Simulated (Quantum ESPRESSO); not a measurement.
# FeAgO2: parallel and opposed starts, part 2 of 2

Wanted: the moments of FeAgO2 and the energy of each order that was tried.

Quantum ESPRESSO 7.5; PBEsol; plane waves with GBRV 1.5 PBEsol potentials, no spin-orbit coupling.

So far, absolute magnetization (μB): step 2 (run 1, typed as ferro +) 4.73.

## Step 3: Run 2, typed as antiferro q=(1/2,1/2,1/2) +−

This order needs a doubled cell of 8 atoms. The wavevector q is in fractions of the reciprocal vectors of the crystal's primitive cell, as the cells of these inputs are built from it; moments change sign between cells as cos(2π q·R).

Input file pw.in:

```
&CONTROL
  calculation = 'scf'
  prefix = 'pwscf'
  outdir = './tmp'
  pseudo_dir = './pseudo'
  disk_io = 'nowf'
/
&SYSTEM
  ibrav = 0
  celldm(1) = 8
  nat = 8
  ntyp = 4
  ecutwfc = 40
  ecutrho = 280
  nbnd = 60
  occupations = 'smearing'
  smearing = 'fd'
  degauss = 0.00367493
  nspin = 2
  starting_magnetization(1) = 0.25
  starting_magnetization(2) = -0.25
  starting_magnetization(3) = 0
  starting_magnetization(4) = 0
/
&ELECTRONS
  conv_thr = 1.6d-08
  electron_maxstep = 150
  mixing_beta = 0.3
/
ATOMIC_SPECIES
Fe1    55.8450 fe_pbesol_v1.5.uspp.F.UPF
Fe2    55.8450 fe_pbesol_v1.5.uspp.F.UPF
Ag    107.8682 ag_pbesol_v1.4.uspp.F.UPF
O      15.9990 o_pbesol_v1.2.uspp.F.UPF
CELL_PARAMETERS alat
   0.7178833331688    0.4144701356295    2.9275007214152
   0.0000000000000    0.4144701356295    2.9275007214152
   0.3589416665844   -0.2072350678384    2.9275007214152
ATOMIC_POSITIONS crystal
Fe1     0.7500000000    0.5000000000    0.5000000000
Fe2     0.2500000000    0.5000000000    0.5000000000
Ag      0.0000000000    0.0000000000    0.0000000000
Ag      0.5000000000    0.0000000000    0.0000000000
O       0.9444000000    0.1112000000    0.1112000000
O       0.4444000000    0.1112000000    0.1112000000
O       0.5556000000    0.8888000000    0.8888000000
O       0.0556000000    0.8888000000    0.8888000000
K_POINTS automatic
4 8 8 0 0 0
```

On the command line:

```console
> OMP_NUM_THREADS=1 mpirun -n 4 pw.x -nk 4 -in pw.in > pw.out
```

What it wrote:

```text
[banner, memory and clock lines left out]
Program PWSCF v.7.5 starts

     Message from routine setup:
     using ibrav=0 with symmetry is DISCOURAGED, use correct ibrav instead

     bravais-lattice index     =            0
     lattice parameter (alat)  =       8.0000  a.u.
     unit-cell volume          =     668.9680 (a.u.)^3
     number of atoms/cell      =            8
     number of atomic types    =            4
     number of electrons       =        94.00
     number of Kohn-Sham states=           60
     kinetic-energy cutoff     =      40.0000  Ry
     charge density cutoff     =     280.0000  Ry
     scf convergence threshold =      1.6E-08
     mixing beta               =       0.3000
     number of iterations used =            8  plain     mixing
     Exchange-correlation= SLA  PW   PSX  PSC
                           (   1   4  10   8   0   0   0)

     celldm(1)=   8.000000  celldm(2)=   0.000000  celldm(3)=   0.000000
     celldm(4)=   0.000000  celldm(5)=   0.000000  celldm(6)=   0.000000

     crystal axes: (cart. coord. in units of alat)
               a(1) = (   0.717883   0.414470   2.927501 )
               a(2) = (   0.000000   0.414470   2.927501 )
               a(3) = (   0.358942  -0.207235   2.927501 )

     reciprocal axes: (cart. coord. in units 2 pi/alat)
               b(1) = (  1.392984  0.804240 -0.113863 )
               b(2) = ( -1.392984  0.804240  0.227726 )
               b(3) = (  0.000000 -1.608479  0.227726 )

     PseudoPot. # 1 for Fe read from file:
     fe_pbesol_v1.5.uspp.F.UPF
     Pseudo is Ultrasoft + core correction, Zval = 16.0

     PseudoPot. # 2 for Fe read from file:
     fe_pbesol_v1.5.uspp.F.UPF
     Pseudo is Ultrasoft + core correction, Zval = 16.0

     PseudoPot. # 3 for Ag read from file:
     ag_pbesol_v1.4.uspp.F.UPF
     Pseudo is Ultrasoft + core correction, Zval = 19.0

     PseudoPot. # 4 for O  read from file:
     o_pbesol_v1.2.uspp.F.UPF
     Pseudo is Ultrasoft + core correction, Zval =  6.0

     atomic species   valence    mass     pseudopotential
     Fe1              16.00    55.84500     Fe( 1.00)
     Fe2              16.00    55.84500     Fe( 1.00)
     Ag               19.00   107.86820     Ag( 1.00)
     O                 6.00    15.99900     O ( 1.00)

     Starting magnetic structure
     atomic species   magnetization
     Fe1             0.250
     Fe2            -0.250
     Ag              0.000
     O               0.000

     12 Sym. Ops., with inversion, found ( 6 have fractional translation)

   Cartesian axes

     site n.     atom                  positions (alat units)
         1        Fe1    tau(   1) = (   0.7178833   0.4144701   5.1231263  )
         2        Fe2    tau(   2) = (   0.3589417   0.2072351   3.6593759  )
         3        Ag     tau(   3) = (   0.0000000   0.0000000   0.0000000  )
         4        Ag     tau(   4) = (   0.3589417   0.2072351   1.4637504  )
         5        O      tau(   5) = (   0.7178833   0.4144701   3.4158078  )
         6        O      tau(   6) = (   0.3589417   0.2072351   1.9520575  )
         7        O      tau(   7) = (   0.7178833   0.4144701   6.8304447  )
         8        O      tau(   8) = (   0.3589417   0.2072351   5.3666943  )

     number of k points=    35  Fermi-Dirac smearing, width (Ry)=  0.0037
                       cart. coord. in units 2pi/alat
        k(    1) = (   0.0000000   0.0000000   0.0000000), wk =   0.0039062
        k(    2) = (   0.0000000  -0.2010599   0.0284657), wk =   0.0234375
        k(    3) = (   0.0000000  -0.4021198   0.0569314), wk =   0.0234375
        k(    4) = (   0.0000000  -0.6031798   0.0853971), wk =   0.0234375
        k(    5) = (   0.0000000   0.8042397  -0.1138628), wk =   0.0117188
        [... 30 further k-points ...]

     Dense  grid:    53027 G-vectors     FFT dimensions: ( 144, 125, 125)

     Smooth grid:    22859 G-vectors     FFT dimensions: ( 100,  96,  96)

     Check: negative core charge=   -0.000025
     Generating pointlists ...
     new r_m :   0.1983 (alat units)  1.5864 (a.u.) for type    1
     new r_m :   0.1983 (alat units)  1.5864 (a.u.) for type    2
     new r_m :   0.2014 (alat units)  1.6114 (a.u.) for type    3
     new r_m :   0.1983 (alat units)  1.5864 (a.u.) for type    4

     Initial potential from superposition of free atoms

     starting charge      90.9999, renormalised to      94.0000
     Starting wfcs are   68 randomized atomic wfcs

     Self-consistent Calculation

     iteration #  1     ecut=    40.00 Ry     beta= 0.30
     Davidson diagonalization with overlap
     ethr =  1.00E-02,  avg # of iterations =  2.4

     total energy              =   -1184.69704555 Ry
     estimated scf accuracy    <      83.52226423 Ry

     total magnetization       =    -0.00 Bohr mag/cell
     absolute magnetization    =     0.81 Bohr mag/cell

     iteration #  2     ecut=    40.00 Ry     beta= 0.30
     Davidson diagonalization with overlap
     ethr =  1.00E-02,  avg # of iterations =  4.5

     total energy              =   -1213.58194355 Ry
     estimated scf accuracy    <     195.09788101 Ry

     total magnetization       =     0.00 Bohr mag/cell
     absolute magnetization    =     0.28 Bohr mag/cell

     [... further iterations left out ...]

     iteration # 25     ecut=    40.00 Ry     beta= 0.30
     Davidson diagonalization with overlap
     ethr =  1.90E-11,  avg # of iterations =  2.0

     total energy              =   -1220.28574244 Ry
     estimated scf accuracy    <       0.00000004 Ry

     total magnetization       =     0.00 Bohr mag/cell
     absolute magnetization    =     9.33 Bohr mag/cell

     iteration # 26     ecut=    40.00 Ry     beta= 0.30
     Davidson diagonalization with overlap
     ethr =  1.90E-11,  avg # of iterations =  1.5

     Magnetic moment per site  (integrated on atomic sphere of radius R)
     atom   1 (R=0.198)  charge= 13.1442  magn=  3.7007
     atom   2 (R=0.198)  charge= 13.1442  magn= -3.7005
     atom   3 (R=0.201)  charge= 15.3439  magn=  0.0000
     atom   4 (R=0.201)  charge= 15.3439  magn=  0.0000
     atom   5 (R=0.198)  charge=  5.5355  magn= -0.2894
     atom   6 (R=0.198)  charge=  5.5355  magn=  0.2895
     atom   7 (R=0.198)  charge=  5.5355  magn= -0.2894
     atom   8 (R=0.198)  charge=  5.5355  magn=  0.2895

     End of self-consistent calculation

     [... lines left out ...]
     the Fermi energy is    11.7577 ev

!    total energy              =   -1220.28574245 Ry
     estimated scf accuracy    <          3.6E-09 Ry
     smearing contrib. (-TS)   =      -0.00288645 Ry
     internal energy E=F+TS    =   -1220.28285600 Ry

     The total energy is F=E-TS. E is the sum of the following terms:
     one-electron contribution =    -637.33816982 Ry
     hartree contribution      =     361.09062909 Ry
     xc contribution           =    -143.89190159 Ry
     ewald contribution        =    -800.14341368 Ry

     total magnetization       =     0.00 Bohr mag/cell
     absolute magnetization    =     9.33 Bohr mag/cell

     convergence has been achieved in  26 iterations
```

The job ended after 21 min (4 MPI ranks of Arm Neoverse V2, shared host; peak memory 3.2 GiB; 83 min of CPU time).

Spin moment in the atom's sphere by atom:

```tsv
atom	spin moment in the atom's sphere (μB)
Fe1	3.70
Fe2	-3.70
Ag3	0.00
Ag4	0.00
O5	-0.29
O6	0.29
O7	-0.29
O8	0.29
```

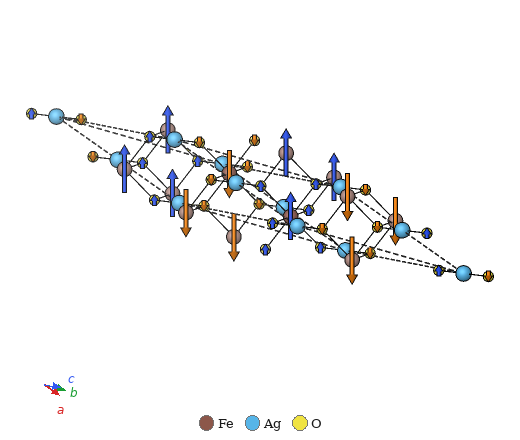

Spin moment in the atom's sphere as arrows, the longest 3.70 μB. Up and down stand for the sign. Arrows give size and sign along the axis of quantisation, drawn up and down the page. Each arrow also spans its atom, so small moments look longer than they are. The two directions have two colours. Some periodic images of atoms are drawn too.

This step gave:

| Quantity | Value |
| --- | --- |
| smearing term TS | 0.03927 eV |
| magnetization | 0 μB |
| absolute magnetization | 9.328 μB |
| final state | antiferromagnetic |

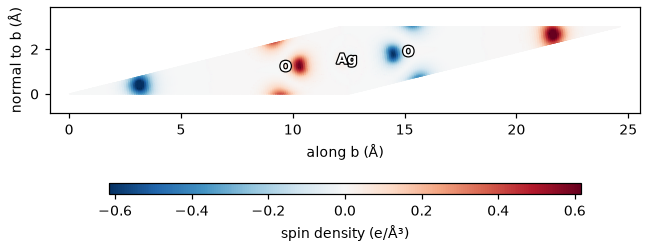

Spin density in the bc plane at fractional x = 0.000, with atoms of Ag and O within 0.2 Å of it. The map starts off the cell's origin, so that atoms lie inside it.

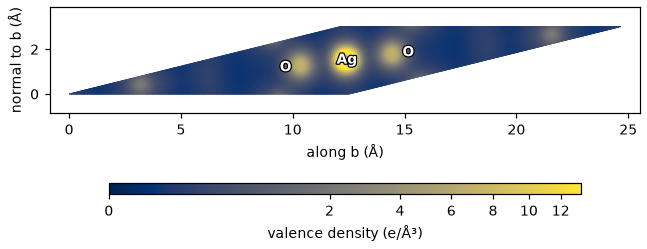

Valence density in the bc plane at fractional x = 0.000, with atoms of Ag and O within 0.2 Å of it. It is the smooth field of the valence electrons, not physical close to the nuclei. The map starts off the cell's origin, so that atoms lie inside it. The colour scale is stretched toward low values.

## Step 4: Start 3: antiferro q=(0,0,1/2) +−

The cell is doubled to 8 atoms to hold this order.

Input file pw.in:

```
&CONTROL
  calculation = 'scf'
  prefix = 'pwscf'
  outdir = './tmp'
  pseudo_dir = './pseudo'
  disk_io = 'nowf'
/
&SYSTEM
  ibrav = 0
  celldm(1) = 8
  nat = 8
  ntyp = 4
  ecutwfc = 40
  ecutrho = 280
  nbnd = 60
  occupations = 'smearing'
  smearing = 'fd'
  degauss = 0.00367493
  nspin = 2
  starting_magnetization(1) = 0.25
  starting_magnetization(2) = -0.25
  starting_magnetization(3) = 0
  starting_magnetization(4) = 0
/
&ELECTRONS
  conv_thr = 1.6d-08
  electron_maxstep = 150
  mixing_beta = 0.3
/
ATOMIC_SPECIES
Fe1    55.8450 fe_pbesol_v1.5.uspp.F.UPF
Fe2    55.8450 fe_pbesol_v1.5.uspp.F.UPF
Ag    107.8682 ag_pbesol_v1.4.uspp.F.UPF
O      15.9990 o_pbesol_v1.2.uspp.F.UPF
CELL_PARAMETERS alat
   0.3589416665844    0.2072350678147    1.4637503607076
  -0.3589416665844    0.2072350678147    1.4637503607076
   0.0000000000000   -0.8289402713062    2.9275007214152
ATOMIC_POSITIONS crystal
Fe1     0.5000000000    0.5000000000    0.2500000000
Fe2     0.5000000000    0.5000000000    0.7500000000
Ag      0.0000000000    0.0000000000    0.0000000000
Ag      0.0000000000    0.0000000000    0.5000000000
O       0.1112000000    0.1112000000    0.0556000000
O       0.1112000000    0.1112000000    0.5556000000
O       0.8888000000    0.8888000000    0.4444000000
O       0.8888000000    0.8888000000    0.9444000000
K_POINTS automatic
8 8 4 0 0 0
```

What it wrote:

```text
     [... lines left out ...]
Program PWSCF v.7.5 starts
     [... lines left out ...]
     number of atoms/cell      =            8
     [... lines left out ...]
     number of electrons       =        94.00
     number of Kohn-Sham states=           60
     kinetic-energy cutoff     =      40.0000  Ry
     charge density cutoff     =     280.0000  Ry
     scf convergence threshold =      1.6E-08
     [... lines left out ...]
      4 Sym. Ops., with inversion, found ( 2 have fractional translation)
     [... lines left out ...]
     number of k points=    78  Fermi-Dirac smearing, width (Ry)=  0.0037
     [... lines left out ...]
     iteration # 23     ecut=    40.00 Ry     beta= 0.30
     [... lines left out ...]
     Magnetic moment per site  (integrated on atomic sphere of radius R)
     atom   1 (R=0.198)  charge= 13.1541  magn=  3.6058
     atom   2 (R=0.198)  charge= 13.1541  magn= -3.6058
     atom   3 (R=0.201)  charge= 15.3449  magn= -0.0000
     atom   4 (R=0.201)  charge= 15.3449  magn= -0.0000
     atom   5 (R=0.198)  charge=  5.5295  magn=  0.0799
     atom   6 (R=0.198)  charge=  5.5295  magn= -0.0799
     atom   7 (R=0.198)  charge=  5.5295  magn=  0.0799
     atom   8 (R=0.198)  charge=  5.5295  magn= -0.0799
     [... lines left out ...]
     the Fermi energy is    11.7668 ev
!    total energy              =   -1220.30174045 Ry
     estimated scf accuracy    <          4.7E-09 Ry
     smearing contrib. (-TS)   =      -0.00093230 Ry
     [... lines left out ...]
     total magnetization       =    -0.00 Bohr mag/cell
     absolute magnetization    =     8.21 Bohr mag/cell
     convergence has been achieved in  23 iterations
```

The job ended after 13 min (4 MPI ranks; peak memory 1.5 GiB).

Spin moment in the atom's sphere by atom:

```tsv
atom	spin moment in the atom's sphere (μB)
Fe1	3.61
Fe2	-3.61
Ag3	0.00
Ag4	0.00
O5	0.08
O6	-0.08
O7	0.08
O8	-0.08
```

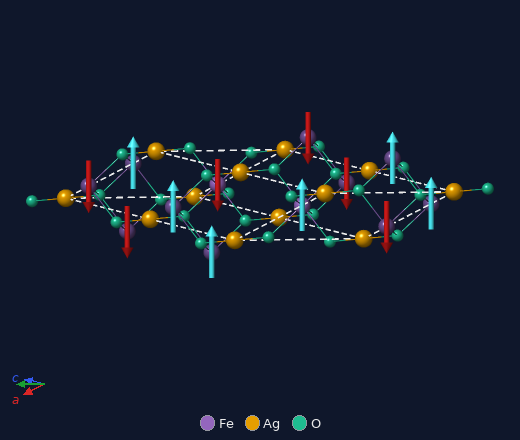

Spin moment in the atom's sphere as arrows, the longest 3.61 μB. Up and down stand for the sign. Arrows give size and sign along the axis of quantisation, drawn up and down the page. The two directions have two colours. Some periodic images of atoms are drawn too.

Numbers from this step:

| Item | Value |
| --- | --- |
| smearing term TS | 0.01268 eV |
| magnetization | 0 μB |
| absolute magnetization | 8.214 μB |
| final state | antiferromagnetic |

## Step 5: Run 4, typed as no spin polarisation

Input file pw.in:

```
&CONTROL
  calculation = 'scf'
  prefix = 'pwscf'
  outdir = './tmp'
  pseudo_dir = './pseudo'
  disk_io = 'nowf'
/
&SYSTEM
  ibrav = 0
  celldm(1) = 8
  nat = 4
  ntyp = 3
  ecutwfc = 40
  ecutrho = 280
  nbnd = 32
  occupations = 'smearing'
  smearing = 'fd'
  degauss = 0.00367493
/
&ELECTRONS
  conv_thr = 8d-09
  electron_maxstep = 150
  mixing_beta = 0.3
/
ATOMIC_SPECIES
Fe     55.8450 fe_pbesol_v1.5.uspp.F.UPF
Ag    107.8682 ag_pbesol_v1.4.uspp.F.UPF
O      15.9990 o_pbesol_v1.2.uspp.F.UPF
CELL_PARAMETERS alat
   0.3589416665844    0.2072350678147    1.4637503607076
  -0.3589416665844    0.2072350678147    1.4637503607076
   0.0000000000000   -0.4144701356531    1.4637503607076
ATOMIC_POSITIONS crystal
Fe      0.5000000000    0.5000000000    0.5000000000
Ag      0.0000000000    0.0000000000    0.0000000000
O       0.1112000000    0.1112000000    0.1112000000
O       0.8888000000    0.8888000000    0.8888000000
K_POINTS automatic
8 8 8 0 0 0
```

What it wrote:

```text
     [... lines left out ...]
Program PWSCF v.7.5 starts
     [... lines left out ...]
     number of atoms/cell      =            4
     [... lines left out ...]
     number of electrons       =        47.00
     number of Kohn-Sham states=           32
     kinetic-energy cutoff     =      40.0000  Ry
     charge density cutoff     =     280.0000  Ry
     scf convergence threshold =      8.0E-09
     [... lines left out ...]
     12 Sym. Ops., with inversion, found
     [... lines left out ...]
     number of k points=    65  Fermi-Dirac smearing, width (Ry)=  0.0037
     [... lines left out ...]
     iteration # 17     ecut=    40.00 Ry     beta= 0.30
     [... lines left out ...]
     the Fermi energy is    11.4571 ev
!    total energy              =    -610.10608733 Ry
     estimated scf accuracy    <          1.8E-10 Ry
     smearing contrib. (-TS)   =      -0.00517139 Ry
     [... lines left out ...]
     convergence has been achieved in  17 iterations
```

Elapsed: 63 s, on 4 MPI ranks; peak memory 0.48 GiB; 4.2 min of CPU time.

This step gave:

```
smearing term TS : 0.07036 eV
final state      : non-magnetic (no spin polarisation)
```

## Step 6: Ranking

An order is kept where moments of 0.15 μB or more survive with the typed signs; meshes match where a doubled cell samples the same k points as the first cell.

Orders:

```tsv
start	final state	typed order kept	energy over the lowest (meV a seeded atom)	largest site moment (μB)	net moment (μB a cell of the first run)	mesh matched	CPU time (s)
ferro +	ferromagnetic	yes	121.7	3.685	4.729	yes	661.9
antiferro q=(1/2,1/2,1/2) +-	antiferromagnetic	yes	108.8	3.701	0	yes	4954
antiferro q=(0,0,1/2) +-	antiferromagnetic	yes	0	3.606	0	yes	3091
no spin polarisation	non-magnetic	-	609.3	0	0	yes	250.2
```

## Step 7: Couplings from the energies

E = −Σ J e·e over ordered pairs of unit vectors, so each pair counts twice. As many shells are taken as there are differences of energy, so the couplings are solved for and no residual tests the model; further shells are folded in, and shells whose pairs keep their relative signs in all orders cancel and are not probed. Couplings from the energies:

```tsv
pair	distance (Å)	neighbours an atom	J (meV)
Fe-Fe	3.039	6	-14.68
Fe-Fe	6.44	6	-1.075
```

## Step 8: What came out

| Property | Result |
| --- | --- |
| lowest state found | antiferromagnetic (from antiferro q=(0,0,1/2) +-) |
| largest site moment | 3.61 μB |
| next state with moments | antiferromagnetic, 109 meV a seeded atom higher |
| state without moments | 609 meV a seeded atom higher |
| J of the weightiest shell (Fe-Fe, 3.04 Å; E = −Σ J e·e, ordered pairs) | -14.7 meV |

Forming the moments gains more than four times the spread of the orders, as local moments do. The largest moment changes by 2.6 % between the kept orders, as for well localised moments. This is the lowest of 4 collinear or spinless starts, no proof of the ground state. No Hubbard term acts here. In such compounds local and semilocal functionals without one often delocalise the d electrons, and can shrink or lose moments and miss the size, sign and order of the couplings.

[Logs and program files are shortened in this print: banners, set-up blocks, solver, clock and traceback lines can be left out without a mark of their own.]

[Logs are printed without paths, hosts, clocks, repeated set-up lines and the standing remarks that a program may print on its own settings, such as how far it seeks lower states.]

[Hosts, paths, dates, database ids (printed as entryN), source tags and the programs' standing remarks are cut or masked in the printed files.]

[Where a cell is said to come from a database of computed structures, the database is the Materials Project.]
